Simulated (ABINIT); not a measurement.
## Be2C (Fm-3m): G0W0 in ABINIT against the bands in the self-energy

Wanted: the cheapest bands in the self-energy that holds the gap of Be2C (Fm-3m).

Program: ABINIT 10.8.3. Level of theory: PBE and many-body steps on it, plane waves. Results are calculated unless marked as measured.

The database entry behind the starting cell differs from later determinations by our own check (0.1 to 0.3 % short, probably kX units), so it need not match the best structure at ambient conditions.

## Step 1: Starting point

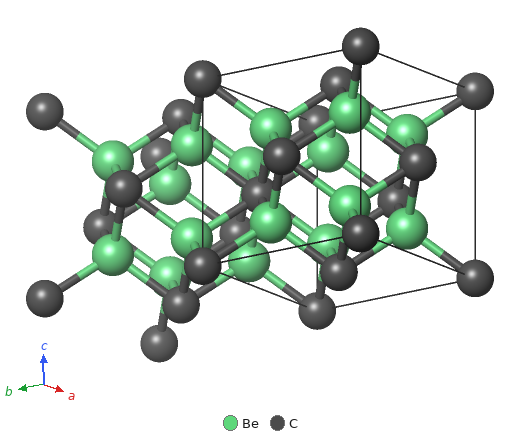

The starting structure, seen from a free direction (beryllium green, carbon dark grey). 1×2×1 cells are drawn. This picture shows the conventional cell, with its axes. Some periodic images of atoms are drawn too.

The cell and positions come from the Crystallography Open Database and are kept as given unless a step says otherwise.

## Step 2: Screening, 4×4×4 mesh, 66 bands, screening to 217.7 eV

This step: ABINIT 10.8.3; RPA screening on PBE, plane waves, norm-conserving pseudopotentials.

The RPA dielectric matrix is built and inverted for each q.

Input file run.abi:

```
acell 3*1.0 Angstrom
rprim 
  -0.000000000000 2.165000000000 2.165000000000
  2.165000000000 0.000000000000 2.165000000000
  2.165000000000 2.165000000000 -0.000000000000
ntypat 2
znucl 4 6
natom 3
typat 1 1 2
xred 
  0.250000000000 0.250000000000 0.250000000000
  0.750000000000 0.750000000000 0.750000000000
  0.000000000000 0.000000000000 0.000000000000
pp_dirpath "pseudos"
pseudos "Be.upf, C.upf"
ecut 38
ngkpt 4 4 4
nshiftk 1
shiftk 0 0 0
kptopt 1
chksymbreak 0
istwfk *1
occopt 1
irdwfk 1
optdriver 3
nband 66
ecuteps 8
inclvkb 2
awtr 1
symchi 1
indata_prefix "in"
outdata_prefix "out"
tmpdata_prefix "tmp"
```

On the command line:

```console
OMP_NUM_THREADS=1 mpirun -n 4 abinit run.abi > log
```

The log of the run:

```text
.Version 10.8.3 of ABINIT. v10.8.2 released Aug 2026.

 Symmetries : space group Fm -3 m (#225); Bravais cF (face-center cubic)
[... echo of the input left out ...]
== DATASET  1 ==================================================================
-   mpi_nproc: 4, omp_nthreads: 1 (-1 if OMP is not activated)

--- !DatasetInfo
iteration_state: {dtset: 1, }
dimensions: {natom: 3, nkpt: 8, mband: 66, nsppol: 1, nspinor: 1, nspden: 1, mpw: 1540, }
cutoff_energies: {ecut:  38.0, pawecutdg:  -1.0, }
electrons: {nelect:   1.20000000E+01, charge:   0.00000000E+00, occopt:   1.00000000E+00, tsmear:   1.00000000E-02, }

 SCREENING: Calculation of the susceptibility and dielectric matrices

 Based on a program developped by R.W. Godby, V. Olevano, G. Onida, and L. Reining.
 Incorporated in ABINIT by V. Olevano, G.-M. Rignanese, and M. Torrent.
.Using double precision arithmetic ; gwpc =  8

[... cell and pseudopotentials left out ...]
--------------------------------------------------------------------------------

 ==== K-mesh for the wavefunctions ====
 Number of points in the irreducible wedge :     8
[... list of points left out ...]
 Together with 48 symmetry operations and time-reversal symmetry
 yields    64 points in the full Brillouin Zone.

 ==== Q-mesh for the screening function ====
 Number of points in the irreducible wedge :     8
[... list of points left out ...]
 Together with 48 symmetry operations and time-reversal symmetry
 yields    64 points in the full Brillouin Zone.

 setmesh: FFT mesh size selected  =    24x   24x   24
          total number of points  =        13824

 vcoul_init : cutoff-mode = AUXILIARY_FUNCTION
 q-points for optical limit:   1
     1)      0.000010    0.000020    0.000030

- screening: taking advantage of time-reversal symmetry
- Maximum band index for partially occupied states nbvw = 6
- Remaining bands to be divided among processors   nbcw = 60
- Number of bands treated by each node ~15

 Number of electrons calculated from density =   12.0000; Expected =   12.0000
 average of density, n =  0.087616
 r_s =    1.3967
 omega_plasma =   28.5526 [eV]

 calculating chi0 at frequencies [eV] :
  1    0.000000E+00    0.000000E+00
  2    0.000000E+00    2.855263E+01

--------------------------------------------------------------------------------
  q-point number  1        q = ( 0.000000, 0.000000, 0.000000) [r.l.u.]
--------------------------------------------------------------------------------
[... chi0 elements left out ...]
 For q-point:  0.000010 0.000020 0.000030
  dielectric constant =   8.2650
  dielectric constant without local fields =   9.0220

  Average fulfillment of the sum rule on Im[epsilon] for q-point    1 :     77.96  [%]
[... wings left out ...]
  q-point number  2        q = ( 0.250000, 0.000000, 0.000000) [r.l.u.]
--------------------------------------------------------------------------------
[... chi0 elements left out ...]
  Average fulfillment of the sum rule on Im[epsilon] for q-point    2 :     87.71  [%]

 [... 6 further q-points ...]
```

Run time: 5.4 s. Hardware: 4 MPI ranks of Arm Neoverse V2, shared host; peak memory 0.44 GiB; 21 s of CPU time.

This step gave:

```yaml
eps_infinity_with_local_fields_on_this_mesh_along_the_program_s_q_direction: 8.265
the_same_without_local_fields: 9.022
plasma_frequency: 28.55 eV
plane_waves_in_the_screening_matrix: 169
```

Local fields lower ε∞ by 8 %. On a Γ-centred mesh this coarse the value itself is usually too large, while a short band sum pulls it down.

## Step 3: 14 bands

This step: G0W0 on PBE, plane waves, norm-conserving pseudopotentials.

run.abi: that of step 2 with these lines changed.

```diff
@@ -24,8 +24,17 @@
 irdwfk 1
-optdriver 3
-nband 66
+optdriver 4
+nband 14
+gwcalctyp 0
+ecutsigx 38
+symsigma 1
+nkptgw 2
+kptgw 
+  0.0000000000 0.0000000000 0.0000000000
+  0.5000000000 0.5000000000 0.0000000000
+bdgw 
+  4 9
+  5 8
 ecuteps 8
-inclvkb 2
-awtr 1
-symchi 1
+irdscr 1
+ppmodel 1
 indata_prefix "in"
```

The log of the run:

```text
.Version 10.8.3 of ABINIT. v10.8.2 released Aug 2026.

 Symmetries : space group Fm -3 m (#225); Bravais cF (face-center cubic)
[... echo of the input left out ...]
== DATASET  1 ==================================================================
-   mpi_nproc: 4, omp_nthreads: 1 (-1 if OMP is not activated)

--- !DatasetInfo
iteration_state: {dtset: 1, }
dimensions: {natom: 3, nkpt: 8, mband: 14, nsppol: 1, nspinor: 1, nspden: 1, mpw: 1540, }
cutoff_energies: {ecut:  38.0, pawecutdg:  -1.0, }
electrons: {nelect:   1.20000000E+01, charge:   0.00000000E+00, occopt:   1.00000000E+00, tsmear:   1.00000000E-02, }

 SIGMA: Calculation of the GW corrections

 Based on a program developped by R.W. Godby, V. Olevano, G. Onida, and L. Reining.
 Incorporated in ABINIT by V. Olevano, G.-M. Rignanese, and M. Torrent.
.Using double precision arithmetic ; gwpc =  8

[... cell and pseudopotentials left out ...]
--------------------------------------------------------------------------------

 ==== K-mesh for the wavefunctions ====
 Number of points in the irreducible wedge :     8
[... list of points left out ...]
 Together with 48 symmetry operations and time-reversal symmetry
 yields    64 points in the full Brillouin Zone.

 ==== Q-mesh for screening function ====
 Number of points in the irreducible wedge :     8
[... list of points left out ...]
 Together with 48 symmetry operations and time-reversal symmetry
 yields    64 points in the full Brillouin Zone.

 vcoul_init : cutoff-mode = AUXILIARY_FUNCTION
 q-points for optical limit:   1
     1)      0.000010    0.000020    0.000030
 setmesh: FFT mesh size selected  =    36x   36x   36
          total number of points  =        46656

 Number of electrons calculated from density =   12.0000; Expected =   12.0000
 average of density, n =  0.087616
 r_s =    1.3967
 omega_plasma =   28.5526 [eV]

 === KS Band Gaps ===
  >>>> For spin  1
   Minimum direct gap =   4.1717 [eV], located at k-point      :   0.0000  0.0000  0.0000
   Fundamental gap    =   1.1744 [eV], Top of valence bands at :   0.0000  0.0000  0.0000
                                       Bottom of conduction at :   0.5000  0.5000  0.0000
 SIGMA fundamental parameters:
 PLASMON POLE MODEL  1
 number of plane-waves for SigmaX                 1471
 number of plane-waves for SigmaC and W            169
 number of plane-waves for wavefunctions          1471
 number of bands                                    14
 number of independent spin polarizations            1
 number of spinorial components                      1
 number of k-points in IBZ                           8
 number of q-points in IBZ                           8
 number of symmetry operations                      48
 number of k-points in BZ                           64
 number of q-points in BZ                           64
 number of frequencies for dSigma/dE                 9
 frequency step for dSigma/dE [eV]                0.25
 number of omega for Sigma on real axis              0
 max omega for Sigma on real axis  [eV]           0.00
 zcut for avoiding poles [eV]                     0.10

 EPSILON^-1 parameters (SCR file):
 dimension of the eps^-1 matrix on file            169
 dimension of the eps^-1 matrix used               169
 number of plane-waves for wavefunctions          1471
 number of bands                                    66
 number of q-points in IBZ                           8
 number of frequencies                               2
 number of real frequencies                          1
 number of imag frequencies                          1

 matrix elements of self-energy operator (all in [eV])

 Perturbative Calculation

--- !SelfEnergy_ee
iteration_state: {dtset: 1, }
kpoint     : [   0.000,    0.000,    0.000, ]
spin       : 1
KS_gap     :    4.172
QP_gap     :    5.109
Delta_QP_KS:    0.938
data: !SigmaeeData |
     Band     E0 <VxcDFT>   SigX SigC(E0)      Z dSigC/dE  Sig(E)    E-E0       E
        4   8.015 -15.028 -17.183   3.083   0.815  -0.228 -14.272   0.756   8.771
        5   8.015 -15.028 -17.183   3.083   0.815  -0.228 -14.272   0.756   8.771
        6   8.015 -15.028 -17.183   3.083   0.815  -0.228 -14.272   0.756   8.771
        7  12.187 -11.931  -6.659  -3.251   0.838  -0.193 -10.237   1.694  13.880
        8  12.187 -11.931  -6.659  -3.251   0.838  -0.193 -10.237   1.694  13.880
        9  12.187 -11.931  -6.659  -3.251   0.838  -0.193 -10.237   1.694  13.880

--- !SelfEnergy_ee
iteration_state: {dtset: 1, }
kpoint     : [   0.500,    0.500,    0.000, ]
spin       : 1
KS_gap     :    5.895
QP_gap     :    6.887
Delta_QP_KS:    0.991
data: !SigmaeeData |
     Band     E0 <VxcDFT>   SigX SigC(E0)      Z dSigC/dE  Sig(E)    E-E0       E
        5   3.294 -13.356 -17.222   3.975   0.797  -0.255 -13.269   0.087   3.381
        6   3.294 -13.356 -17.222   3.975   0.797  -0.255 -13.269   0.087   3.381
        7   9.189 -11.110  -6.719  -3.101   0.836  -0.196 -10.032   1.078  10.268
        8  13.803 -12.523  -6.887  -3.771   0.831  -0.203 -10.973   1.550  15.353

== END DATASET(S) ==============================================================
================================================================================

 -outvars: echo values of variables after computation  --------
           etotal      0.0000000000E+00
            nband          14
             nkpt           8
          spgroup         225
 [... the other variables as echoed above ...]

 Calculation completed.
```

The job ended after 2.2 s (4 MPI ranks; peak memory 0.13 GiB; 8.4 s of CPU time).

This step gave:

| Property | Result |
| --- | --- |
| G0W0 gap on the points computed | 1.497 eV |
| starting gap on the mesh | 1.174 eV |
| k of the valence top | 0, 0, 0 |
| k of the conduction bottom | 0.5, 0.5, 0 |
| Z at the valence top | 0.815 |
| Z at the conduction bottom | 0.836 |
| least direct G0W0 gap on the computed points | 5.109 eV |

## Step 4: 21 bands

The self-energy is evaluated for the states that the input lists, and the levels follow from it, in one-shot runs by the linearised quasiparticle equation.

run.abi: that of step 3 with these lines changed.

```diff
@@ -25,3 +25,3 @@
 optdriver 4
-nband 14
+nband 21
 gwcalctyp 0
```

The log of the run:

```text
.Version 10.8.3 of ABINIT. v10.8.2 released Aug 2026.

 Symmetries : space group Fm -3 m (#225); Bravais cF (face-center cubic)
[... echo of the input left out ...]
== DATASET  1 ==================================================================
-   mpi_nproc: 4, omp_nthreads: 1 (-1 if OMP is not activated)

--- !DatasetInfo
iteration_state: {dtset: 1, }
dimensions: {natom: 3, nkpt: 8, mband: 21, nsppol: 1, nspinor: 1, nspden: 1, mpw: 1540, }
cutoff_energies: {ecut:  38.0, pawecutdg:  -1.0, }
electrons: {nelect:   1.20000000E+01, charge:   0.00000000E+00, occopt:   1.00000000E+00, tsmear:   1.00000000E-02, }

 SIGMA: Calculation of the GW corrections

 Based on a program developped by R.W. Godby, V. Olevano, G. Onida, and L. Reining.
 Incorporated in ABINIT by V. Olevano, G.-M. Rignanese, and M. Torrent.
.Using double precision arithmetic ; gwpc =  8

[... cell and pseudopotentials left out ...]
--------------------------------------------------------------------------------

 ==== K-mesh for the wavefunctions ====
 Number of points in the irreducible wedge :     8
[... list of points left out ...]
 Together with 48 symmetry operations and time-reversal symmetry
 yields    64 points in the full Brillouin Zone.

 ==== Q-mesh for screening function ====
 Number of points in the irreducible wedge :     8
[... list of points left out ...]
 Together with 48 symmetry operations and time-reversal symmetry
 yields    64 points in the full Brillouin Zone.

 vcoul_init : cutoff-mode = AUXILIARY_FUNCTION
 q-points for optical limit:   1
     1)      0.000010    0.000020    0.000030
 setmesh: FFT mesh size selected  =    36x   36x   36
          total number of points  =        46656

 Number of electrons calculated from density =   12.0000; Expected =   12.0000
[...]
number of omega for Sigma on real axis              0
 max omega for Sigma on real axis  [eV]           0.00
 zcut for avoiding poles [eV]                     0.10

 EPSILON^-1 parameters (SCR file):
 dimension of the eps^-1 matrix on file            169
 dimension of the eps^-1 matrix used               169
 number of plane-waves for wavefunctions          1471
 number of bands                                    66
 number of q-points in IBZ                           8
 number of frequencies                               2
 number of real frequencies                          1
 number of imag frequencies                          1

 matrix elements of self-energy operator (all in [eV])

 Perturbative Calculation

--- !SelfEnergy_ee
iteration_state: {dtset: 1, }
kpoint     : [   0.000,    0.000,    0.000, ]
spin       : 1
KS_gap     :    4.172
QP_gap     :    5.091
Delta_QP_KS:    0.919
data: !SigmaeeData |
     Band     E0 <VxcDFT>   SigX SigC(E0)      Z dSigC/dE  Sig(E)    E-E0       E
        4   8.015 -15.028 -17.183   2.498   0.808  -0.238 -14.752   0.277   8.292
        5   8.015 -15.028 -17.183   2.498   0.808  -0.238 -14.752   0.277   8.292
        6   8.015 -15.028 -17.183   2.498   0.808  -0.238 -14.752   0.277   8.292
[...]
--- !SelfEnergy_ee
iteration_state: {dtset: 1, }
kpoint     : [   0.500,    0.500,    0.000, ]
spin       : 1
KS_gap     :    5.895
QP_gap     :    6.822
Delta_QP_KS:    0.927
data: !SigmaeeData |
     Band     E0 <VxcDFT>   SigX SigC(E0)      Z dSigC/dE  Sig(E)    E-E0       E
[...]
7   9.189 -11.110  -6.719  -3.598   0.830  -0.205 -10.452   0.658   9.847
        8  13.803 -12.523  -6.887  -4.267   0.824  -0.213 -11.395   1.129  14.931

== END DATASET(S) ==============================================================
================================================================================

 -outvars: echo values of variables after computation  --------
           etotal      0.0000000000E+00
            nband          21
             nkpt           8
          spgroup         225
 [... the other variables as echoed above ...]

 Calculation completed.
```

Run time: 2.4 s. Hardware: 4 MPI ranks; peak memory 0.13 GiB.

Numbers from this step:

| Quantity | Value |
| --- | --- |
| G0W0 gap on the points computed | 1.555 eV |
| starting gap on the mesh | 1.174 eV |
| k of the valence top | 0, 0, 0 |
| k of the conduction bottom | 0.5, 0.5, 0 |
| Z at the valence top | 0.808 |
| Z at the conduction bottom | 0.83 |
| least direct G0W0 gap on the computed points | 5.09 eV |

The gap on the mesh goes from 1.17 eV to 1.55 eV, a correction of +0.38 eV.

## Step 5: 41 bands

run.abi: that of step 4 with these lines changed.

```diff
@@ -25,3 +25,3 @@
 optdriver 4
-nband 21
+nband 41
 gwcalctyp 0
```

The log of the run:

```text
.Version 10.8.3 of ABINIT. v10.8.2 released Aug 2026.

 Symmetries : space group Fm -3 m (#225); Bravais cF (face-center cubic)
[... echo of the input left out ...]
== DATASET  1 ==================================================================
-   mpi_nproc: 4, omp_nthreads: 1 (-1 if OMP is not activated)

--- !DatasetInfo
iteration_state: {dtset: 1, }
dimensions: {natom: 3, nkpt: 8, mband: 41, nsppol: 1, nspinor: 1, nspden: 1, mpw: 1540, }
cutoff_energies: {ecut:  38.0, pawecutdg:  -1.0, }
[...]
Band     E0 <VxcDFT>   SigX SigC(E0)      Z dSigC/dE  Sig(E)    E-E0       E
[...]
7   9.189 -11.110  -6.719  -3.967   0.827  -0.210 -10.760   0.350   9.540
        8  13.803 -12.523  -6.887  -4.752   0.820  -0.220 -11.799   0.724  14.527

== END DATASET(S) ==============================================================
================================================================================

 -outvars: echo values of variables after computation  --------
           etotal      0.0000000000E+00
            nband          41
             nkpt           8
          spgroup         225
 [... the other variables as echoed above ...]

 Calculation completed.
```

The job ended after 3 s (4 MPI ranks; peak memory 0.13 GiB; 12 s of CPU time).

Numbers from this step:

```yaml
g0w0_gap_on_the_points_computed: 1.709 eV
starting_gap_on_the_mesh: 1.174 eV
k_of_the_valence_top: 0, 0, 0
k_of_the_conduction_bottom: 0.5, 0.5, 0
least_direct_g0w0_gap_on_the_computed_points: 5.145 eV
```

Against the run before, the gap moves by +0.154 eV.

## Step 6: 66 bands

run.abi: that of step 5 with these lines changed.

```diff
@@ -25,3 +25,3 @@
 optdriver 4
-nband 41
+nband 66
 gwcalctyp 0
```

The log of the run:

```text
.Version 10.8.3 of ABINIT. v10.8.2 released Aug 2026.

 Symmetries : space group Fm -3 m (#225); Bravais cF (face-center cubic)
[... echo of the input left out ...]
== DATASET  1 ==================================================================
-   mpi_nproc: 4, omp_nthreads: 1 (-1 if OMP is not activated)

--- !DatasetInfo
iteration_state: {dtset: 1, }
dimensions: {natom: 3, nkpt: 8, mband: 66, nsppol: 1, nspinor: 1, nspden: 1, mpw: 1540, }
cutoff_energies: {ecut:  38.0, pawecutdg:  -1.0, }
[...]
Band     E0 <VxcDFT>   SigX SigC(E0)      Z dSigC/dE  Sig(E)    E-E0       E
[...]
7   9.189 -11.110  -6.719  -4.083   0.826  -0.211 -10.856   0.254   9.444
        8  13.803 -12.523  -6.887  -4.900   0.819  -0.221 -11.920   0.603  14.405

== END DATASET(S) ==============================================================
================================================================================

 -outvars: echo values of variables after computation  --------
           etotal      0.0000000000E+00
            nband          66
             nkpt           8
          spgroup         225
 [... the other variables as echoed above ...]

 Calculation completed.
```

Elapsed: 3.7 s, on 4 MPI ranks; peak memory 0.48 GiB.

This step gave:

| Quantity | Value |
| --- | --- |
| G0W0 gap on the points computed | 1.774 eV |
| starting gap on the mesh | 1.174 eV |
| k of the valence top | 0, 0, 0 |
| k of the conduction bottom | 0.5, 0.5, 0 |
| least direct G0W0 gap on the computed points | 5.186 eV |

Against the run before, the gap moves by +0.065 eV.

## Step 7: Side by side

Times are wall times on 4 MPI ranks of Arm Neoverse V2, shared host, good to a factor of about two. A run's time includes the screening step that it read.

```csv
run,mesh,bands,screening cutoff (eV),DFT gap (eV),gap on the mesh (eV),direct (eV),ε∞ used,time
14 bands,4×4×4,14,217.7,1.174,1.497,5.109,8.27,7.6 s
21 bands,4×4×4,21,217.7,1.174,1.555,5.090,8.27,7.8 s
41 bands,4×4×4,41,217.7,1.174,1.709,5.145,8.27,8.4 s
66 bands,4×4×4,66,217.7,1.174,1.774,5.186,8.27,9.1 s
```

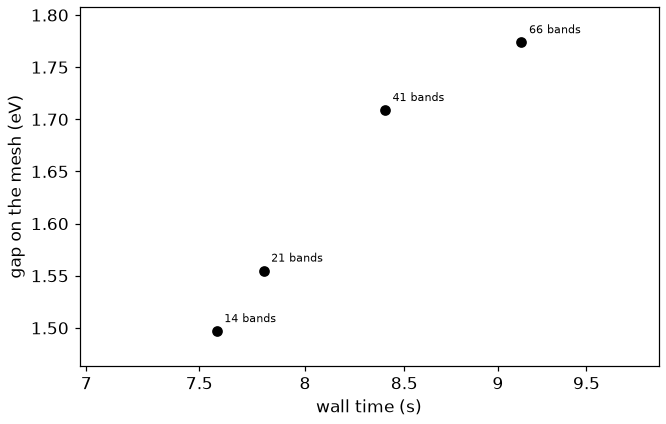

Result against wall time.

## Step 8: Outcome

| Quantity | Value |
| --- | --- |
| 14 bands | 1.497 eV |
| 21 bands | 1.555 eV |
| 41 bands | 1.709 eV |
| 66 bands | 1.774 eV |
| known limits | not at the basis limit; coarse k mesh |

In words: The setting moved: bands in the self-energy. From 14 bands to 66 bands the gap moves by +0.28 eV. The last step still moves it by +0.065 eV. Bands and screening cutoff are coupled, so a series along one setting does not show full convergence. Bands and cutoff are finite, so the gap is not at the basis limit. The miss can reach some tenths of an eV and take either sign; the mesh is an error of its own. In the G0W0 runs levels were corrected at 2 k points alone, so a gap called «on the mesh» is the least over those, and an edge elsewhere would be missed. The 4×4×4 mesh is coarse for this cell, which bears on the long-range parts of exchange and screening.

[Paths, hosts, dates, memory and timing lines, banners, echoed tables and standing remarks are left out of the program output.]

[Logs are printed without paths, hosts, clocks, repeated set-up lines and the standing remarks that a program may print on its own settings, such as how far it seeks lower states.]

[Runs of the session that timed out or met a known fault of the program may be left out.]

[Hosts, paths, dates, database ids (printed as entryN), source tags and the programs' standing remarks are cut or masked in the printed files.]

[G0W0 gaps are taken among the corrected bands and points alone; a level outside them can change the order at an edge.]

[Where the unnamed code stands beside ABINIT at settings called matched, ABINIT's density can come from a denser mesh and the files from another edition; pairs whose starting gaps differed by over 0.03 eV were left out, so agreement reads better than it is.]
